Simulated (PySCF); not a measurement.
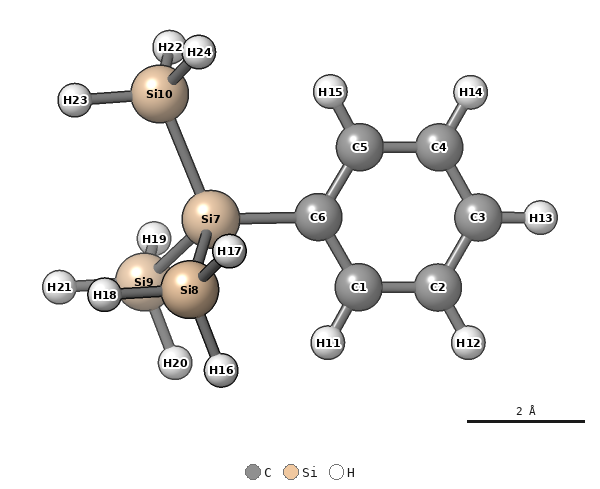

**Figure 1.** The structure (ball-and-stick view, seen at a tilt; atoms are numbered from 1 in the order of the input). Bond lengths as drawn: C–C 1.39 to 1.40 Å, C–H 1.09 Å, C–Si 1.89 Å, H–Si 1.50 Å and Si–Si 2.34 Å.

Excited-state calculation of C6H14Si4

- system: C6H14Si4, SMILES c1ccccc1[Si]([SiH3])([SiH3])[SiH3]
- method: TDDFT (PBE)/def2-SVPD, RKS (PySCF 2.14.0)

The geometry: force field.

### The input (input.py)
```python
from pyscf import gto, dft, tdscf

molecule = gto.M(
    atom='''
C    1.439580   0.378472  -1.124906
C    2.831979   0.379294  -1.160030
C    3.558632  -0.016266  -0.037137
C    2.887072  -0.411662   1.118182
C    1.493216  -0.411584   1.150741
C    0.746790  -0.016991   0.031095
Si  -1.142071  -0.003622   0.036903
Si  -1.943118  -1.421798  -1.650136
Si  -1.913811   2.165902  -0.406494
Si  -2.014439  -0.709457   2.093581
H    0.883900   0.691686  -2.014471
H    3.353271   0.690338  -2.068701
H    4.650992  -0.016105  -0.063293
H    3.450949  -0.722604   2.001041
H    0.985274  -0.725594   2.067628
H   -1.415311  -0.985911  -2.981486
H   -1.509250  -2.831653  -1.402526
H   -3.438146  -1.377752  -1.695688
H   -1.460756   3.113538   0.658387
H   -1.385585   2.639845  -1.724607
H   -3.409066   2.181328  -0.462093
H   -1.562328   0.187105   3.203349
H   -3.507819  -0.673502   2.025407
H   -1.581277  -2.107076   2.407982
''',
    verbose=4,
    spin=0,
    max_memory=12400,
    basis='def2-svpd',
    charge=0,
)

mf = dft.RKS(molecule)
mf.xc = 'pbe'
mf.grids.level = 4
mf.conv_tol = 1e-09
mf.kernel()

energy = mf.e_tot
print('E(%s) = %.9f' % ('PBE', energy))

td = tdscf.TDDFT(mf)
td.nstates = 20
td.kernel()
td.analyze()
roots = td.e * 27.211386
osc = td.oscillator_strength()
print('state   eV      nm      f')
for i, (w, f) in enumerate(zip(roots, osc), 1):
    print('%3d %9.4f %8.1f %9.5f' % (i, w, 1239.842 / w, f))
```

Run on 8 threads of Arm Neoverse V2, 24 GiB of memory available, shared host.

Launch command:
```bash
OMP_NUM_THREADS=8 python input.py
```

### Log
```
PySCF version 2.14.0

[INPUT] num. atoms = 24
[INPUT] num. electrons = 106
[INPUT] charge = 0
[INPUT] spin (= nelec alpha-beta = 2S) = 0
[INPUT] symmetry False subgroup None
[INPUT] Mole.unit = angstrom
[INPUT] Symbol           X                Y                Z      unit          X                Y                Z       unit  Magmom
[INPUT]  1 C      1.439580000000   0.378472000000  -1.124906000000 AA    2.720411934401   0.715208425816  -2.125764255880 Bohr   0.0
[INPUT]  2 C      2.831979000000   0.379294000000  -1.160030000000 AA    5.351664700520   0.716761780691  -2.192138996279 Bohr   0.0
[INPUT]  3 C      3.558632000000  -0.016266000000  -0.037137000000 AA    6.724839858113  -0.030738285142  -0.070178759088 Bohr   0.0
[INPUT]  4 C      2.887072000000  -0.411662000000   1.118182000000 AA    5.455775381900  -0.777928435891   2.113057737418 Bohr   0.0
[INPUT]  5 C      1.493216000000  -0.411584000000   1.150741000000 AA    2.821769284819  -0.777781037253   2.174585330308 Bohr   0.0
[INPUT]  6 C      0.746790000000  -0.016991000000   0.031095000000 AA    1.411228572564  -0.032108336582   0.058761033843 Bohr   0.0
[INPUT]  7 Si    -1.142071000000  -0.003622000000   0.036903000000 AA   -2.158201404808  -0.006844588023   0.069736563175 Bohr   0.0
[INPUT]  8 Si    -1.943118000000  -1.421798000000  -1.650136000000 AA   -3.671960847713  -2.686808824454  -3.118305108285 Bohr   0.0
[INPUT]  9 Si    -1.913811000000   2.165902000000  -0.406494000000 AA   -3.616578644180   4.092961592648  -0.768162331279 Bohr   0.0
[INPUT] 10 Si    -2.014439000000  -0.709457000000   2.093581000000 AA   -3.806738004643  -1.340679427156   3.956294709593 Bohr   0.0
[INPUT] 11 H      0.883900000000   0.691686000000  -2.014471000000 AA    1.670328921503   1.307097104196  -3.806798475879 Bohr   0.0
[INPUT] 12 H      3.353271000000   0.690338000000  -2.068701000000 AA    6.336763811446   1.304549753380  -3.909278323614 Bohr   0.0
[INPUT] 13 H      4.650992000000  -0.016105000000  -0.063293000000 AA    8.789101087543  -0.030434039236  -0.119606435602 Bohr   0.0
[INPUT] 14 H      3.450949000000  -0.722604000000   2.001041000000 AA    6.521348479842  -1.365523656515   3.781419454026 Bohr   0.0
[INPUT] 15 H      0.985274000000  -0.725594000000   2.067628000000 AA    1.861898017655  -1.371173937628   3.907250647482 Bohr   0.0
[INPUT] 16 H     -1.415311000000  -0.985911000000  -2.981486000000 AA   -2.674550171084  -1.863101773196  -5.634191984225 Bohr   0.0
[INPUT] 17 H     -1.509250000000  -2.831653000000  -1.402526000000 AA   -2.852069153500  -5.351048649803  -2.650390022582 Bohr   0.0
[INPUT] 18 H     -3.438146000000  -1.377752000000  -1.695688000000 AA   -6.497154316269  -2.603573947572  -3.204385912711 Bohr   0.0
[INPUT] 19 H     -1.460756000000   3.113538000000   0.658387000000 AA   -2.760428774815   5.883734098426   1.244171113974 Bohr   0.0
[INPUT] 20 H     -1.385585000000   2.639845000000  -1.724607000000 AA   -2.618376172305   4.988584061302  -3.259034902508 Bohr   0.0
[INPUT] 21 H     -3.409066000000   2.181328000000  -0.462093000000 AA   -6.442201080567   4.122112507845  -0.873229214079 Bohr   0.0
[INPUT] 22 H     -1.562328000000   0.187105000000   3.203349000000 AA   -2.952372036739   0.353577206537   6.053452291399 Bohr   0.0
[INPUT] 23 H     -3.507819000000  -0.673502000000   2.025407000000 AA   -6.628817204546  -1.272734324347   3.827464520777 Bohr   0.0
[INPUT] 24 H     -1.581277000000  -2.107076000000   2.407982000000 AA   -2.988180457074  -3.981796563644   4.550426492882 Bohr   0.0

nuclear repulsion = 836.67088525622
number of shells = 144
number of NR pGTOs = 488
number of NR cGTOs = 328
basis = def2-svpd
ecp = {}

******** <class 'pyscf.dft.rks.RKS'> ********
method = RKS
initial guess = minao
damping factor = 0
level_shift factor = 0
DIIS = <class 'pyscf.scf.diis.CDIIS'>
diis_start_cycle = 1
diis_space = 8
diis_damp = 0
SCF conv_tol = 1e-09
SCF conv_tol_grad = None
SCF max_cycles = 50
direct_scf = True
direct_scf_tol = 1e-13
XC library pyscf.dft.libxc version 7.0.0
    S. Lehtola, C. Steigemann, M. J.T. Oliveira, and M. A.L. Marques.,  SoftwareX 7, 1–5 (2018)
XC functionals = pbe
    J. P. Perdew, K. Burke, and M. Ernzerhof.,  Phys. Rev. Lett. 77, 3865 (1996)
    J. P. Perdew, K. Burke, and M. Ernzerhof.,  Phys. Rev. Lett. 78, 1396 (1997)
    J. P. Perdew, K. Burke, and M. Ernzerhof.,  Phys. Rev. Lett. 77, 3865 (1996)
    J. P. Perdew, K. Burke, and M. Ernzerhof.,  Phys. Rev. Lett. 78, 1396 (1997)
radial grids:
    Treutler-Ahlrichs [JCP 102, 346 (1995); DOI:10.1063/1.469408] (M4) radial grids

becke partition: Becke, JCP 88, 2547 (1988); DOI:10.1063/1.454033
pruning grids: <function nwchem_prune>
grids dens level: 4
symmetrized grids: False
atomic radii adjust function: <function treutler_atomic_radii_adjust>
small_rho_cutoff = 0
Set gradient conv threshold to 3.16228e-05
Initial guess from minao.
tot grids = 507232
init E= -1394.03015249268
  HOMO = -0.28057369257299  LUMO = -0.127554969603472  gap/eV = 4.16385
cycle= 1 E= -1393.51846891448  delta_E= 0.512  |g|= 0.481  |ddm|=   20
  HOMO = -0.156169845214816  LUMO = -0.0307113000353435  gap/eV = 3.41390
cycle= 2 E= -1393.40796712311  delta_E= 0.111  |g|= 0.783  |ddm|= 7.64
  HOMO = -0.226601505802202  LUMO = -0.0677448180272937  gap/eV = 4.32271
cycle= 3 E= -1393.58538914584  delta_E= -0.177  |g|= 0.114  |ddm|= 4.02
  HOMO = -0.227734300110736  LUMO = -0.0644378719671477  gap/eV = 4.44352
cycle= 4 E= -1393.58707834903  delta_E= -0.00169  |g|= 0.0922  |ddm|=  0.7
  HOMO = -0.229012204922554  LUMO = -0.0648809473054683  gap/eV = 4.46624
cycle= 5 E= -1393.5895703408  delta_E= -0.00249  |g|= 0.02  |ddm|= 0.345
  HOMO = -0.228130862792335  LUMO = -0.0645622935919605  gap/eV = 4.45093
cycle= 6 E= -1393.58969463257  delta_E= -0.000124  |g|= 0.0068  |ddm|= 0.116
  HOMO = -0.228334697614192  LUMO = -0.0645975937034038  gap/eV = 4.45551
cycle= 7 E= -1393.58971158121  delta_E= -1.69e-05  |g|= 0.00146  |ddm|= 0.0364
  HOMO = -0.228356997390182  LUMO = -0.0646284094044267  gap/eV = 4.45528
cycle= 8 E= -1393.58971205901  delta_E= -4.78e-07  |g|= 0.000598  |ddm|= 0.00638
  HOMO = -0.228337298159876  LUMO = -0.0646256071696532  gap/eV = 4.45482
cycle= 9 E= -1393.58971216751  delta_E= -1.09e-07  |g|= 0.00014  |ddm|= 0.00253
  HOMO = -0.228342980386838  LUMO = -0.0646304340501218  gap/eV = 4.45485
cycle= 10 E= -1393.58971217249  delta_E= -4.98e-09  |g|= 7.17e-05  |ddm|= 0.000635
  HOMO = -0.228345461918587  LUMO = -0.0646316833111089  gap/eV = 4.45488
cycle= 11 E= -1393.58971217385  delta_E= -1.37e-09  |g|= 2.86e-05  |ddm|= 0.000293
  HOMO = -0.228343358623061  LUMO = -0.0646296571297214  gap/eV = 4.45488
cycle= 12 E= -1393.58971217414  delta_E= -2.83e-10  |g|= 4.91e-06  |ddm|= 0.000123
  HOMO = -0.228343898386041  LUMO = -0.064630309988484  gap/eV = 4.45487
```

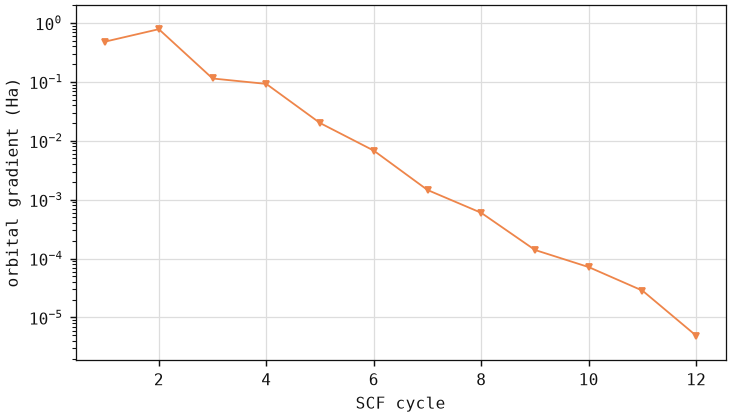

**Figure 2.** Convergence of the self-consistent field: orbital gradient against the SCF cycle. The residual falls almost steadily, with no more than small rises.

```
Extra cycle  E= -1393.58971217412  delta_E= 1.59e-11  |g|= 8.59e-06  |ddm|= 5.92e-05
converged SCF energy = -1393.58971217412
E(PBE) = -1393.589712174

******** <class 'pyscf.tdscf.rks.CasidaTDDFT'> for <class 'pyscf.dft.rks.RKS'> ********
nstates = 20 singlet
deg_eia_thresh = 1.000e-03
wfnsym = None
conv_tol = 1e-05
eigh lindep = 1e-12
eigh level_shift = 0
eigh max_cycle = 100

Excitation energies (eV)
[4.80584726 4.96165171 5.08177922 5.19426157 5.31821376 5.38059603
 5.41712813 5.49748283 5.49885644 5.63206959 5.64782884 5.75422408
 5.78094701 5.8903161  5.92277456 5.92896768 6.00387811 6.09897908
 6.11548014 6.14044267]

** Singlet excitation energies and oscillator strengths **
      52 -> 54        0.36330
      53 -> 54       -0.16487
      53 -> 55       -0.57890
      50 -> 54       -0.25145
      53 -> 54       -0.62478
      53 -> 55        0.13821
      51 -> 54        0.69762
      53 -> 56       -0.69727
      51 -> 55        0.68900
      53 -> 57        0.11959
      50 -> 55       -0.16729
      52 -> 54       -0.32058
      53 -> 55       -0.18083
      53 -> 58        0.55016
      50 -> 57        0.12430
      51 -> 55        0.10152
      53 -> 57       -0.66899
      52 -> 56       -0.70629
      50 -> 55        0.43593
      52 -> 54        0.32402
      52 -> 58       -0.12985
      53 -> 55        0.17604
      53 -> 58        0.38002
      50 -> 54       -0.18125
      50 -> 55       -0.15216
      52 -> 55        0.37109
      52 -> 58       -0.54695
      52 -> 57       -0.70667
      49 -> 54        0.60807
      53 -> 59        0.32471
      49 -> 54       -0.30471
      53 -> 59        0.61693
      49 -> 54        0.10065
      49 -> 55       -0.68802
      50 -> 54        0.50705
      51 -> 56       -0.15632
      52 -> 55       -0.19820
      52 -> 58       -0.30523
      53 -> 54       -0.17825
      53 -> 62       -0.14297
      50 -> 54       -0.10469
      51 -> 56       -0.50987
      51 -> 57        0.44337
      53 -> 60       -0.67325
      53 -> 61        0.12877
      50 -> 55        0.15671
      50 -> 58       -0.28273
      51 -> 56       -0.33210
      51 -> 57       -0.48539
      52 -> 54       -0.10657
      52 -> 59        0.70518
      50 -> 56       -0.39331
      51 -> 58       -0.48454
      53 -> 61       -0.28645

** Transition electric dipole moments (AU) **
state          X           Y           Z        Dip. S.      Osc.
  1        -0.1313      0.0169     -0.0456      0.0196      0.0023
  2        -1.2289      0.0594     -0.1428      1.5341      0.1865
  3         0.0014      0.1717      0.0594      0.0330      0.0041
  4        -0.0011     -0.1107     -0.0385      0.0137      0.0017
  5         0.0005      0.0522      0.0182      0.0031      0.0004
  6         0.1749     -0.0124      0.0317      0.0317      0.0042
  7         0.0033      0.3813      0.1323      0.1629      0.0216
  8        -0.0082      0.0216     -0.0006      0.0005      0.0001
  9        -0.3834      0.1165     -0.3280      0.2681      0.0361
 10        -0.3089     -0.0074      0.0288      0.0963      0.0133
 11        -0.0009     -0.0194     -0.0066      0.0004      0.0001
 12        -0.0015     -0.1742     -0.0605      0.0340      0.0048
 13         0.0011      0.1152      0.0400      0.0149      0.0021
 14        -0.0005     -0.0695     -0.0240      0.0054      0.0008
 15        -0.4471      0.0091     -0.0160      0.2002      0.0291
 16         0.0555      0.0777     -0.2253      0.0599      0.0087
 17        -0.0029     -0.3517     -0.1220      0.1386      0.0204
 18         0.2265      0.0853     -0.2519      0.1220      0.0182
 19         0.0001     -0.0035     -0.0013      0.0000      0.0000
 20         0.0000      0.0028      0.0009      0.0000      0.0000

** Transition velocity dipole moments (imaginary part, AU) **
state          X           Y           Z        Dip. S.      Osc.
  1        -0.0235      0.0036     -0.0099      0.0007      0.0025
  2        -0.2239      0.0112     -0.0271      0.0510      0.1865
  3         0.0003      0.0322      0.0112      0.0012      0.0042
  4        -0.0002     -0.0229     -0.0080      0.0006      0.0021
  5         0.0001      0.0093      0.0032      0.0001      0.0003
  6         0.0332     -0.0014      0.0033      0.0011      0.0038
  7         0.0007      0.0806      0.0280      0.0073      0.0244
  8        -0.0017      0.0040     -0.0002      0.0000      0.0001
  9        -0.0774      0.0232     -0.0651      0.0108      0.0355
 10        -0.0641     -0.0013      0.0053      0.0041      0.0133
 11        -0.0002     -0.0038     -0.0013      0.0000      0.0001
 12        -0.0003     -0.0388     -0.0135      0.0017      0.0053
 13         0.0002      0.0255      0.0089      0.0007      0.0023
 14        -0.0001     -0.0158     -0.0055      0.0003      0.0009
 15        -0.0958      0.0022     -0.0042      0.0092      0.0282
 16         0.0121      0.0175     -0.0507      0.0030      0.0092
 17        -0.0006     -0.0795     -0.0276      0.0071      0.0214
 18         0.0512      0.0210     -0.0619      0.0069      0.0205
 19         0.0000     -0.0012     -0.0004      0.0000      0.0000
 20         0.0000      0.0030      0.0010      0.0000      0.0000

** Transition magnetic dipole moments (imaginary part, AU) **
state          X           Y           Z
  1         0.0034      0.4352      0.1511
  2         0.0016      0.1892      0.0657
  3        -0.0179      0.0277     -0.0794
  4        -0.1016      0.1379     -0.3949
  5         0.2350      0.0064     -0.0238
  6         0.0051      0.6568      0.2279
  7        -0.2029     -0.1478      0.4316
  8        -0.2028     -0.0077     -0.0085
  9         0.0003     -0.5030     -0.1743
 10         0.0006      0.1517      0.0526
 11         0.1696     -0.0075      0.0192
 12        -0.0252      0.0586     -0.1685
 13        -0.0750     -0.0216      0.0643
 14         0.0362      0.0143     -0.0428
 15         0.0023      0.2883      0.0999
 16         0.0040      0.4906      0.1702
 17        -0.0028      0.1237     -0.3570
 18         0.0079      0.9523      0.3302
 19        -0.2659     -0.0063      0.0251
 20         0.2672     -0.0338      0.0932
state   eV      nm      f
  1    4.8058    258.0   0.00231
  2    4.9617    249.9   0.18648
  3    5.0818    244.0   0.00411
  4    5.1943    238.7   0.00175
  5    5.3182    233.1   0.00040
  6    5.3806    230.4   0.00418
  7    5.4171    228.9   0.02162
  8    5.4975    225.5   0.00007
  9    5.4989    225.5   0.03612
 10    5.6321    220.1   0.01329
 11    5.6478    219.5   0.00006
 12    5.7542    215.5   0.00479
 13    5.7809    214.5   0.00211
 14    5.8903    210.5   0.00078
 15    5.9228    209.3   0.02905
 16    5.9290    209.1   0.00870
 17    6.0039    206.5   0.02039
 18    6.0990    203.3   0.01823
 19    6.1155    202.7   0.00000
 20    6.1404    201.9   0.00000
```

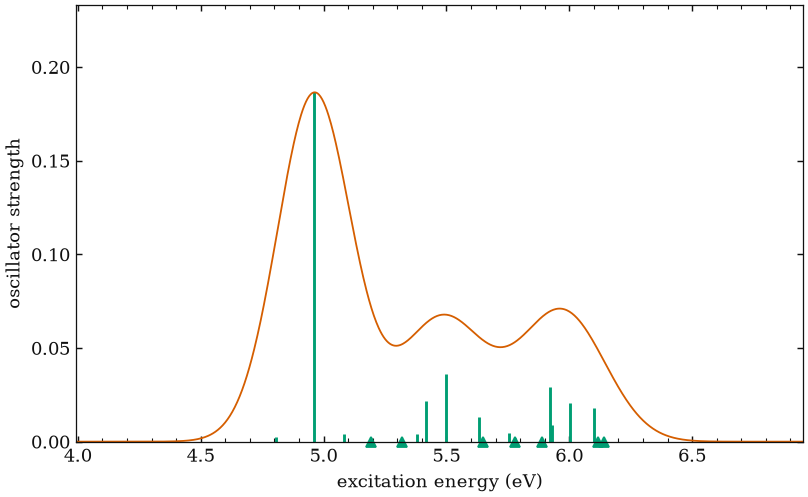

**Figure 3.** Computed excitations as sticks (degenerate states added up, dark ones marked on the axis), with a Gaussian envelope of 0.35 eV full width at half maximum, scaled to the tallest. Of the 20 states the lowest lies at 4.81 eV (f = 0.002); the strongest line is at 4.96 eV, or 250 nm (f = 0.186).

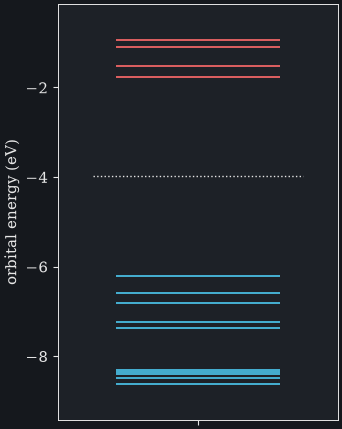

**Figure 4.** Orbital energies near the frontier; the dotted line parts filled from empty levels, and levels within 0.02 eV of each other stand side by side. Highest filled −6.21 eV, lowest empty −1.76 eV, 4.45 eV apart.

### Key numbers

```csv
quantity,value
outcome,converged
total energy,−1393.589712 hartree
basis functions,328
HOMO,−6.21 eV
LUMO,−1.76 eV
dipole moment,1.22 D
lowest excitation,4.81 eV
wall time,14 min (CPU time 1.8 h)
peak memory,13 GiB
```
